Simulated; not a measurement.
# Rh: energies, forces and stress near the listed structure

How do energy, forces, pressure and gap of Rh change under random distortions, further strains and shifts, swapped elements, distortions that keep the symmetry, other functionals? Each case is one self-consistent run.

Method: DFT PBE, scalar-relativistic, plane waves, PAW.

### 1 The system as given

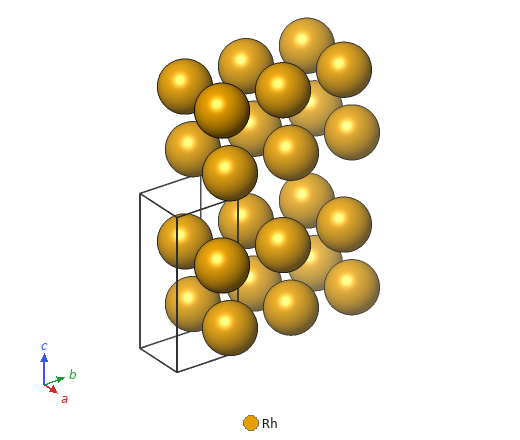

Start, viewed slightly off an axis; rhodium amber. 2×3×2 cells are drawn.

Structure file:

```cif
data_structure
_symmetry_space_group_name_H-M 'P 1'
_symmetry_Int_Tables_number 1
_cell_length_a 2.7310
_cell_length_b 2.7310
_cell_length_c 4.4285
_cell_angle_alpha 90.000
_cell_angle_beta 90.000
_cell_angle_gamma 120.000
_cell_volume 28.60
loop_
_atom_site_label
_atom_site_type_symbol
_atom_site_fract_x
_atom_site_fract_y
_atom_site_fract_z
_atom_site_occupancy
Rh1 Rh 0.66667 0.33333 0.75000 1
Rh2 Rh 0.33333 0.66667 0.25000 1
```

The structure comes from the Materials Project (structure only).

### 2 Functional and cell changed: LDA

What differs from the listed cell: strain xx, yy, zz, yz, xz, xy = -0.2, -0.2, -0.2, +0.0, +0.0, +0.0 %.

Input file input.yaml:

```yaml
crystal:
  lattice:
    - [2.7244246925, 0.0, 0.0]
    - [-1.3622123462, 2.3594209945, 0.0]
    - [0.0, 0.0, 4.4178606264]
  atoms:
    - { symbol: Rh, position: [0.66666667, 0.33333333, 0.75] }
    - { symbol: Rh, position: [0.33333333, 0.66666667, 0.25] }
basis:
  ecutwfc: 420
kpoints:
  mp_grid: { grid: [18, 18, 10] }
hamiltonian:
  xc: lda
scf:
  occupations: { method: gaussian, width: 0.1 }
output:
  forces: true
  stress: true
  eigenvalues: true
```

What it wrote, cut to the lines that bear on the results:

```text
Warning: RAYON_NUM_THREADS=1 ignored (pool sized by the plan → 1); use --threads N
[...]
Pseudopotentials: kind: paw
Pseudopotential: Rh, paw, valence charge 17, recommended cutoff 420 eV (normal), Rh.paw
Functional definition: SPW92
[...]
Crystal: 2 atoms, lattice volume = 28.398 Å³
Basis set: ecut = 420 eV, 549 PW (Γ)
Bands: 21, of which v1, the nominal top of the filled ones, is band 17 counted from 1 (16 counted from 0)
Symmetry: 24 space group operations
Space group: P63/mmc (ITA 194), of the structure as read, at distance tolerance 3.1e-5 Å
k-points: 222 of 3240
[...]
SCF iter   1: F=—  HF=-12557.117709 eV  |F-HF|=—  |Δ(HF+E_count)|=         —  Δρ=1.40e-2  dr2=3.05e-2  ethr=1.77e-3  ⟨swp⟩=4.7  Hψ=18027  notcnv=0
[...]
SCF iter   6: F=-12557.110546 eV  HF=-12557.110546 eV  |F-HF|=2.38e-9  |Δ(HF+E_count)|=   7.68e-9  Δρ=5.96e-6  dr2=3.53e-9  ethr=1.24e-10  ⟨swp⟩=2.2  Hψ=17482  notcnv=0
[...]
SCF converged after 6 iterations
Free energy (F): -12557.110546 eV
[...]
E sigma→0 (E₀):  -12557.101989 eV
Entropy (-TS):   -0.017114 eV (-8.557 meV/atom)
Fermi energy:    21.249787 eV
[...]
--- Forces (eV/Å), atoms counted from 1 ---
  atom   1  Rh     0.00000000    -0.00000000     0.00000000
  atom   2  Rh    -0.00000000     0.00000000     0.00000000
[...]
--- Stress (GPa, compression-positive) ---
      -17.246599       0.000000       0.000000
        0.000000     -17.246599       0.000000
        0.000000       0.000000     -19.385323
  P = ⅓ Tr σ = -17.9595 GPa (-179.595 kbar)
--- Band table (eV; the first three rows and the last of 222) ---
  k-point 0: bands = ["-57.4659", "-57.3640", "-25.7188", "-25.1226", "-25.1226", "-25.0448", "-25.0266", "-25.0266", "13.3332", "15.2509", "18.2413", "18.3379", "18.3379", "18.8336", "18.8336", "19.4281", "19.4281", "21.3788", "21.3788", "21.9273", "29.4236"]
[...]
```

Wall time 6.1 s (1 thread of an Arm CPU, shared host); peak memory 0.36 GiB.

### 3 A distortion of lower symmetry

What differs from the listed cell: strain xx, yy, zz, yz, xz, xy = +2.5, +2.6, +6.3, -2.3, -4.0, -0.1 %; atoms moved by 0.10 Å root mean square, at most 0.10 Å.

Input file input.yaml:

```yaml
crystal:
  lattice:
    - [2.7986253931, -0.0032771749, -0.1092391617]
    - [-1.4021508132, 2.4286067587, 9.4859e-06]
    - [-0.17713956, -0.102253811, 4.7077938012]
  atoms:
    - { symbol: Rh, position: [0.7040086218, 0.3520043059, 0.7605915699] }
    - { symbol: Rh, position: [0.2959913782, 0.6479956941, 0.2394084301] }
basis:
  ecutwfc: 420
kpoints:
  mp_grid: { grid: [16, 16, 8] }
hamiltonian:
  xc: pbe
scf:
  occupations: { method: gaussian, width: 0.1 }
output:
  forces: true
  stress: true
  eigenvalues: true
```

What it wrote, cut to the lines that bear on the results:

```text
Warning: 2 symmetry operations that the atoms keep within the bar at which the run's group was sought (crystal.symmetry.tolerance 1.0e-5, or twice it) were not taken beside the 2 unitary ones that the detection took (of a slab, those that keep its plane). If the more symmetric cell is [...]
Warning: RAYON_NUM_THREADS=1 ignored (pool sized by the plan → 1); use --threads N
[...]
Pseudopotentials: kind: paw
Pseudopotential: Rh, paw, valence charge 17, recommended cutoff 420 eV (normal), Rh.paw
Functional definition: PBE
[...]
Crystal: 2 atoms, lattice volume = 31.913 Å³
Basis set: ecut = 420 eV, 629 PW (Γ), exchange–correlation on 40×40×64 points (8 copies of the dense FFT grid, shifted against one another)
Bands: 21, of which v1, the nominal top of the filled ones, is band 17 counted from 1 (16 counted from 0)
Symmetry: 2 space group operations
k-points: 1028 of 2048
[...]
SCF iter   1: F=—  HF=-12805.275507 eV  |F-HF|=—  |Δ(HF+E_count)|=         —  Δρ=9.40e-3  dr2=6.90e-3  ethr=1.77e-3  ⟨swp⟩=4.8  Hψ=82353  notcnv=0
[...]
SCF iter   6: F=-12805.275972 eV  HF=-12805.275972 eV  |F-HF|=1.46e-9  |Δ(HF+E_count)|=   1.10e-9  Δρ=1.31e-5  dr2=2.12e-8  ethr=2.94e-10  ⟨swp⟩=4.1  Hψ=71953  notcnv=0
[...]
SCF converged after 6 iterations
Free energy (F): -12805.275972 eV
[...]
E sigma→0 (E₀):  -12805.264770 eV
Entropy (-TS):   -0.022405 eV (-11.203 meV/atom)
Fermi energy:    18.480172 eV
[...]
--- Forces (eV/Å), atoms counted from 1 ---
  atom   1  Rh    -0.49893729    -0.28806368    -0.73206626
  atom   2  Rh     0.49893729     0.28806368     0.73206626
[...]
--- Stress (GPa, compression-positive) ---
      -18.278007       1.646085       4.291840
        1.646084     -20.179583       2.477807
        4.291884       2.477832     -21.651312
  P = ⅓ Tr σ = -20.0363 GPa (-200.363 kbar)
--- Band table (eV; the first three rows and the last of 1028) ---
  k-point 0: bands = ["-60.0265", "-59.9617", "-28.1427", "-27.6870", "-27.6687", "-27.6487", "-27.6301", "-27.6076", "11.5267", "13.4430", "15.4756", "16.0963", "16.1387", "16.3235", "16.5654", "17.1229", "17.5945", "18.2424", "18.8063", "19.1648", "25.2962"]
[...]
```

Wall time 30 s (1 thread of an Arm CPU, shared host); peak memory 0.73 GiB.

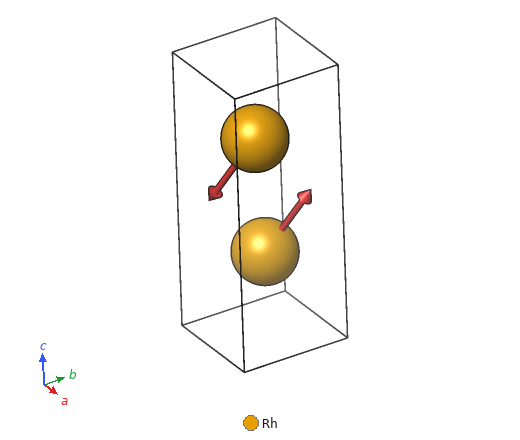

The distorted cell with the forces as red arrows; the longest stands for 0.93 eV/Å.

### 4 A change within the space group

What differs from the listed cell: strain xx, yy, zz, yz, xz, xy = +5.8, +5.8, -3.2, +0.0, +0.0, +0.0 %.

Input file input.yaml:

```yaml
crystal:
  lattice:
    - [2.8882015057, 0.0, 0.0]
    - [-1.4441007528, 2.5012558752, 0.0]
    - [0.0, 0.0, 4.2848731017]
  atoms:
    - { symbol: Rh, position: [0.66666667, 0.33333333, 0.75] }
    - { symbol: Rh, position: [0.33333333, 0.66666667, 0.25] }
basis:
  ecutwfc: 420
kpoints:
  mp_grid: { grid: [18, 18, 10] }
hamiltonian:
  xc: pbe
scf:
  occupations: { method: gaussian, width: 0.1 }
output:
  forces: true
  stress: true
  eigenvalues: true
  populations: true
```

What it wrote, cut to the lines that bear on the results:

```text
Warning: RAYON_NUM_THREADS=1 ignored (pool sized by the plan → 1); use --threads N
[...]
Pseudopotentials: kind: paw
Pseudopotential: Rh, paw, valence charge 17, recommended cutoff 420 eV (normal), Rh.paw
Functional definition: PBE
[...]
Crystal: 2 atoms, lattice volume = 30.954 Å³
Basis set: ecut = 420 eV, 603 PW (Γ), exchange–correlation on 40×40×60 points (8 copies of the dense FFT grid, shifted against one another)
Bands: 21, of which v1, the nominal top of the filled ones, is band 17 counted from 1 (16 counted from 0)
Symmetry: 24 space group operations
Space group: P63/mmc (ITA 194), of the structure as read, at distance tolerance 3.1e-5 Å
k-points: 222 of 3240
[...]
SCF iter   1: F=—  HF=-12805.465536 eV  |F-HF|=—  |Δ(HF+E_count)|=         —  Δρ=5.42e-3  dr2=2.04e-3  ethr=1.77e-3  ⟨swp⟩=4.7  Hψ=17868  notcnv=0
[...]
SCF iter   6: F=-12805.468438 eV  HF=-12805.468438 eV  |F-HF|=4.78e-8  |Δ(HF+E_count)|=   1.25e-7  Δρ=1.68e-5  dr2=6.71e-8  ethr=2.94e-10  ⟨swp⟩=2.7  Hψ=16536  notcnv=0
[...]
SCF converged after 6 iterations
Free energy (F): -12805.468438 eV
[...]
E sigma→0 (E₀):  -12805.456483 eV
Entropy (-TS):   -0.023910 eV (-11.955 meV/atom)
Fermi energy:    19.289223 eV
[...]
--- Forces (eV/Å), atoms counted from 1 ---
  atom   1  Rh    -0.00000000    -0.00000000     0.00000000
  atom   2  Rh     0.00000000     0.00000000     0.00000000
[...]
--- Stress (GPa, compression-positive) ---
      -20.959947       0.000000       0.000000
        0.000000     -20.959947       0.000000
        0.000000       0.000000      -8.646904
  P = ⅓ Tr σ = -16.8556 GPa (-168.556 kbar)
--- Band table (eV; the first three rows and the last of 222) ---
[... band rows left out ...]
[...]
--- Löwdin populations: 2 sites ---
  site symbol       q [e]
     0     Rh     16.9015
     1     Rh     16.9015
  spilling = 0.005796 (of n_electrons = 34.000000)
```

Run time: 9.4 s. Hardware: 1 thread of an Arm CPU, shared host; peak memory 0.36 GiB.

Site by site:

```csv
atom,Löwdin electrons
Rh1,16.90
Rh2,16.90
```

The Löwdin counts miss 0.20 of the 34 electrons, which the atomic orbitals do not span, so they are no charges.

### 5 Substitution of an element, cell strained: Rh → Co, first probe

Against the listed cell: Co takes all sites of Rh, and lengths are scaled by 0.932 as a first guess of the size; strain xx, yy, zz, yz, xz, xy = +1.5, +1.5, -4.5, +0.0, +0.0, +0.0 %.

Input file input.yaml:

```yaml
crystal:
  lattice:
    - [2.5849521312, 0.0, 0.0]
    - [-1.2924760656, 2.2386342132, 0.0]
    - [0.0, 0.0, 3.9439494313]
  atoms:
    - { symbol: Co, position: [0.66666667, 0.33333333, 0.75], spin: 3.0 }
    - { symbol: Co, position: [0.33333333, 0.66666667, 0.25], spin: 3.0 }
basis:
  ecutwfc: 420
kpoints:
  mp_grid: { grid: [9, 9, 4] }
hamiltonian:
  xc: pbe
scf:
  occupations: { method: gaussian, width: 0.1 }
  lower_state_search: "off"
output:
  forces: true
  stress: true
  eigenvalues: true
  populations: true
magnetization:
  spin_polarized: true
```

What it wrote, cut to the lines that bear on the results:

```text
Warning: RAYON_NUM_THREADS=1 ignored (pool sized by the plan → 1); use --threads N
[...]
Pseudopotentials: kind: paw
Pseudopotential: Co, paw, valence charge 17, recommended cutoff 420 eV (normal), Co.paw
Functional definition: PBE
[...]
Crystal: 2 atoms, lattice volume = 22.823 Å³
Basis set: ecut = 420 eV, 439 PW (Γ), exchange–correlation on 36×36×54 points (8 copies of the dense FFT grid, shifted against one another)
Bands: 24, of which v1, the nominal top of the filled ones, is band 17 counted from 1 (16 counted from 0)
Symmetry: 24 space group operations
Space group: P63/mmc (ITA 194), of the structure as read, at distance tolerance 2.8e-5 Å
Magnetic group: BNS 194.263 (UNI 1493), of the structure as read, at distance tolerance 2.8e-5 Å
k-points: 36 of 324
[...]
Starting moments: Σ|m| = 6 μB on 2 of 2 sites
[...]
Absolute magnetization: 3.5912 μB (∫|ρ↑−ρ↓|, with the PAW one-centre terms)
Spin contamination: 0.0606 ħ² per cell (⟨S²⟩ above its minimum at these occupations)
Per-site moments (μB) at R_I (Å): [(1.7034943302247156, 1.0201359452911), (1.7034943302247156, 1.0201359452911)]
Free energy (F): -10252.213130 eV
[...]
E sigma→0 (E₀):  -10252.207883 eV
Entropy (-TS):   -0.010493 eV (-5.247 meV/atom)
Fermi energy:    17.580578 eV
[...]
--- Forces (eV/Å), atoms counted from 1 ---
  atom   1  Co     0.00000000     0.00000000    -0.00000000
  atom   2  Co     0.00000000    -0.00000000     0.00000000
[...]
--- Stress (GPa, compression-positive) ---
      -13.245374      -0.000000      -0.000000
        0.000000     -13.245374      -0.000000
        0.000000      -0.000000      -0.104578
  P = ⅓ Tr σ = -8.8651 GPa (-88.651 kbar)
--- Band table (eV; the first three rows and the last of 72) ---
[... band rows left out ...]
[...]
--- Löwdin populations: 2 sites ---
  site symbol       q [e]    m [muB]
     0     Co     16.7837     1.6887
     1     Co     16.7837     1.6887
  spilling = 0.012725 (of n_electrons = 34.000000)
```

Run time: 3.6 s. Hardware: 1 thread of an Arm CPU, shared host; peak memory 0.28 GiB.

By site:

```csv
atom,moment in the atom's sphere (μB),Löwdin electrons
Co1,1.70,16.78
Co2,1.70,16.78
```

The Löwdin counts miss 0.43 of the 34 electrons, which the atomic orbitals do not span, so they are no charges.

### 6 Substitution of an element, cell strained: Rh → Co

Input file input.yaml:

```yaml
crystal:
  lattice:
    - [2.5849521312, 0.0, 0.0]
    - [-1.2924760656, 2.2386342132, 0.0]
    - [0.0, 0.0, 3.9439494313]
  atoms:
    - { symbol: Co, position: [0.66666667, 0.33333333, 0.75], spin: 1.87 }
    - { symbol: Co, position: [0.33333333, 0.66666667, 0.25], spin: 1.87 }
basis:
  ecutwfc: 420
kpoints:
  mp_grid: { grid: [18, 18, 10] }
hamiltonian:
  xc: pbe
scf:
  occupations: { method: gaussian, width: 0.1 }
output:
  forces: true
  stress: true
  eigenvalues: true
  populations: true
magnetization:
  spin_polarized: true
```

What it wrote, cut to the lines that bear on the results:

```text
Warning: RAYON_NUM_THREADS=1 ignored (pool sized by the plan → 1); use --threads N
[...]
Pseudopotentials: kind: paw
Pseudopotential: Co, paw, valence charge 17, recommended cutoff 420 eV (normal), Co.paw
Functional definition: PBE
[...]
Crystal: 2 atoms, lattice volume = 22.823 Å³
Basis set: ecut = 420 eV, 439 PW (Γ), exchange–correlation on 36×36×54 points (8 copies of the dense FFT grid, shifted against one another)
Bands: 23, of which v1, the nominal top of the filled ones, is band 17 counted from 1 (16 counted from 0)
Symmetry: 24 space group operations
Space group: P63/mmc (ITA 194), of the structure as read, at distance tolerance 2.8e-5 Å
Magnetic group: BNS 194.263 (UNI 1493), of the structure as read, at distance tolerance 2.8e-5 Å
k-points: 222 of 3240
[...]
Starting moments: Σ|m| = 3.74 μB on 2 of 2 sites
[...]
Absolute magnetization: 3.6426 μB (∫|ρ↑−ρ↓|, with the PAW one-centre terms)
Spin contamination: 0.0640 ħ² per cell (⟨S²⟩ above its minimum at these occupations)
Per-site moments (μB) at R_I (Å): [(1.7233186730854326, 1.0201359452911), (1.7233186730854329, 1.0201359452911)]
Free energy (F): -10252.232611 eV
[...]
E sigma→0 (E₀):  -10252.227987 eV
Entropy (-TS):   -0.009249 eV (-4.625 meV/atom)
Fermi energy:    17.568036 eV
[...]
--- Forces (eV/Å), atoms counted from 1 ---
  atom   1  Co    -0.00000000     0.00000000    -0.00000000
  atom   2  Co    -0.00000000    -0.00000000     0.00000000
[...]
--- Stress (GPa, compression-positive) ---
      -13.457215       0.000000      -0.000000
        0.000000     -13.457215      -0.000000
        0.000000      -0.000000       0.761876
  P = ⅓ Tr σ = -8.7175 GPa (-87.175 kbar)
--- Band table (eV; the first three rows and the last of 444) ---
[... band rows left out ...]
[...]
--- Löwdin populations: 2 sites ---
  site symbol       q [e]    m [muB]
     0     Co     16.7806     1.7082
     1     Co     16.7806     1.7082
  spilling = 0.012903 (of n_electrons = 34.000000)
```

Wall time 22 s (1 thread of an Arm CPU, shared host); peak memory 0.44 GiB.

Site by site:

```csv
atom,moment in the atom's sphere (μB),Löwdin electrons
Co1,1.72,16.78
Co2,1.72,16.78
```

The Löwdin counts miss 0.44 of the 34 electrons, which the atomic orbitals do not span, so they are no charges.

### 7 A random distortion, cell strained

What differs from the listed cell: strain xx, yy, zz, yz, xz, xy = +1.0, +5.3, +5.7, -0.5, -1.5, -2.8 %; atoms moved by 0.25 Å root mean square, at most 0.25 Å.

Input file input.yaml:

```yaml
crystal:
  lattice:
    - [2.7581249739, -0.0761943153, -0.0423301752]
    - [-1.4450486996, 2.5283789817, 0.0094342053]
    - [-0.0686415795, -0.0219653054, 4.6806914486]
  atoms:
    - { symbol: Rh, position: [0.6152482826, 0.275623229, 0.7952027768] }
    - { symbol: Rh, position: [0.3847517174, 0.724376771, 0.2047972232] }
basis:
  ecutwfc: 420
kpoints:
  mp_grid: { grid: [16, 14, 8] }
hamiltonian:
  xc: pbe
scf:
  occupations: { method: gaussian, width: 0.1 }
output:
  forces: true
  stress: true
  eigenvalues: true
```

What it wrote, cut to the lines that bear on the results:

```text
Warning: RAYON_NUM_THREADS=1 ignored (pool sized by the plan → 1); use --threads N
[...]
Pseudopotentials: kind: paw
Pseudopotential: Rh, paw, valence charge 17, recommended cutoff 420 eV (normal), Rh.paw
Functional definition: PBE
[...]
Crystal: 2 atoms, lattice volume = 32.118 Å³
Basis set: ecut = 420 eV, 631 PW (Γ), exchange–correlation on 40×40×64 points (8 copies of the dense FFT grid, shifted against one another)
Bands: 21, of which v1, the nominal top of the filled ones, is band 17 counted from 1 (16 counted from 0)
Symmetry: 2 space group operations
Space group: P-1 (ITA 2), of the structure as read, at distance tolerance 3.2e-5 Å
k-points: 900 of 1792
[...]
SCF iter   1: F=—  HF=-12804.826516 eV  |F-HF|=—  |Δ(HF+E_count)|=         —  Δρ=9.03e-3  dr2=4.60e-3  ethr=1.77e-3  ⟨swp⟩=4.9  Hψ=72799  notcnv=0
[...]
SCF iter   6: F=-12804.829643 eV  HF=-12804.829643 eV  |F-HF|=1.56e-8  |Δ(HF+E_count)|=   6.05e-8  Δρ=1.41e-5  dr2=6.27e-8  ethr=2.94e-10  ⟨swp⟩=2.9  Hψ=70745  notcnv=0
[...]
SCF converged after 6 iterations
Free energy (F): -12804.829643 eV
[...]
E sigma→0 (E₀):  -12804.821072 eV
Entropy (-TS):   -0.017143 eV (-8.572 meV/atom)
Fermi energy:    18.454984 eV
[...]
--- Forces (eV/Å), atoms counted from 1 ---
  atom   1  Rh     0.13704380     1.04014830    -2.45152466
  atom   2  Rh    -0.13704380    -1.04014830     2.45152466
[...]
--- Stress (GPa, compression-positive) ---
      -11.206245       2.125915      -0.738449
        2.125903      -5.834121     -10.100692
       -0.738465     -10.100715      -2.316487
  P = ⅓ Tr σ = -6.4523 GPa (-64.523 kbar)
--- Band table (eV; the first three rows and the last of 900) ---
  k-point 0: bands = ["-60.2481", "-60.1007", "-28.5242", "-27.9478", "-27.8196", "-27.8011", "-27.7608", "-27.7426", "11.4191", "12.8949", "15.0090", "15.1238", "15.7837", "16.1136", "16.3239", "16.8002", "17.9051", "18.3632", "19.1474", "19.6540", "24.2073"]
[...]
```

It took 30 s on 1 thread of an Arm CPU, shared host; peak memory 0.68 GiB.

### 8 A distortion of lower symmetry

The change: strain xx, yy, zz, yz, xz, xy = +3.6, +6.7, -0.9, -3.1, +1.8, -2.7 %; atoms moved by 0.25 Å root mean square, at most 0.25 Å.

Input file input.yaml:

```yaml
crystal:
  lattice:
    - [2.8288027115, -0.0729444502, 0.0487752857]
    - [-1.4775731027, 2.5592031831, -0.0975401001]
    - [0.0790928135, -0.1369731648, 4.3896511515]
  atoms:
    - { symbol: Rh, position: [0.7723705696, 0.3861852798, 0.75] }
    - { symbol: Rh, position: [0.2276294304, 0.6138147202, 0.25] }
basis:
  ecutwfc: 420
kpoints:
  mp_grid: { grid: [16, 16, 8] }
hamiltonian:
  xc: pbe
scf:
  occupations: { method: gaussian, width: 0.1 }
output:
  forces: true
  stress: true
  eigenvalues: true
```

What it wrote, cut to the lines that bear on the results:

```text
Warning: 2 symmetry operations that the atoms keep within the bar at which the run's group was sought (crystal.symmetry.tolerance 1.0e-5, or twice it) were not taken beside the 2 unitary ones that the detection took (of a slab, those that keep its plane). If the more symmetric cell is [...]
Warning: RAYON_NUM_THREADS=1 ignored (pool sized by the plan → 1); use --threads N
[...]
Pseudopotentials: kind: paw
Pseudopotential: Rh, paw, valence charge 17, recommended cutoff 420 eV (normal), Rh.paw
Functional definition: PBE
[...]
Crystal: 2 atoms, lattice volume = 31.268 Å³
Basis set: ecut = 420 eV, 609 PW (Γ), exchange–correlation on 40×40×60 points (8 copies of the dense FFT grid, shifted against one another)
Bands: 21, of which v1, the nominal top of the filled ones, is band 17 counted from 1 (16 counted from 0)
Symmetry: 2 space group operations
k-points: 1028 of 2048
[...]
SCF iter   1: F=—  HF=-12804.996783 eV  |F-HF|=—  |Δ(HF+E_count)|=         —  Δρ=1.03e-2  dr2=8.83e-3  ethr=1.77e-3  ⟨swp⟩=4.8  Hψ=83104  notcnv=0
[...]
SCF iter   6: F=-12804.997799 eV  HF=-12804.997799 eV  |F-HF|=5.54e-9  |Δ(HF+E_count)|=   3.25e-8  Δρ=1.42e-5  dr2=2.51e-8  ethr=2.94e-10  ⟨swp⟩=5.0  Hψ=92744  notcnv=0
[...]
SCF converged after 6 iterations
Free energy (F): -12804.997799 eV
[...]
E sigma→0 (E₀):  -12804.986814 eV
Entropy (-TS):   -0.021970 eV (-10.985 meV/atom)
Fermi energy:    19.048716 eV
[...]
--- Forces (eV/Å), atoms counted from 1 ---
  atom   1  Rh    -1.19204216    -0.68824941     0.00001528
  atom   2  Rh     1.19204216     0.68824941    -0.00001528
[...]
--- Stress (GPa, compression-positive) ---
      -13.167398       6.649210       0.492547
        6.649208     -20.843595      -0.853545
        0.492511      -0.853492       4.313081
  P = ⅓ Tr σ = -9.8993 GPa (-98.993 kbar)
--- Band table (eV; the first three rows and the last of 1028) ---
  k-point 0: bands = ["-59.5781", "-59.4412", "-27.9983", "-27.2665", "-27.1506", "-27.1234", "-27.1129", "-27.0840", "11.9329", "14.0158", "15.8314", "16.3912", "16.5104", "16.8034", "17.0500", "17.6896", "17.7685", "18.3844", "19.3343", "20.5098", "27.4652"]
[...]
```

It took 34 s on 1 thread of an Arm CPU, shared host; peak memory 0.73 GiB.

### 9 Results

```
step                                                case  energy (meV/atom)  pressure (GPa)  largest force (eV/Å)  gap on the mesh (eV)
   2                    functional and cell changed: LDA                n/a           -18.0                  0.00                  0.00
   3                      a distortion of lower symmetry               +0.0           -20.0                  0.93                  0.00
   4                     a change within the space group             -95.9*           -16.9                  0.00                  0.00
   6  substitution of an element, cell strained: Rh → Co                n/a            -8.7                  0.00                  0.00
   7                  a random distortion, cell strained            +221.8*            -6.5                  2.67                  0.00
   8                      a distortion of lower symmetry             +139.0            -9.9                  1.38                  0.00
```

Energies are counted from step 3, with the smearing taken to zero; a star marks another k mesh, which can shift energies by itself, so starred rows don't rank against the others. Other atoms or functionals have another zero of energy (n/a). A gap of 0.00 means none on the mesh at this level.

In words: Among the distorted cells of the listed formula and level the largest force, 2.67 eV/Å, comes in step 7, shared by 2 atoms. The distorted cells of the listed formula and level show no gap on the mesh.
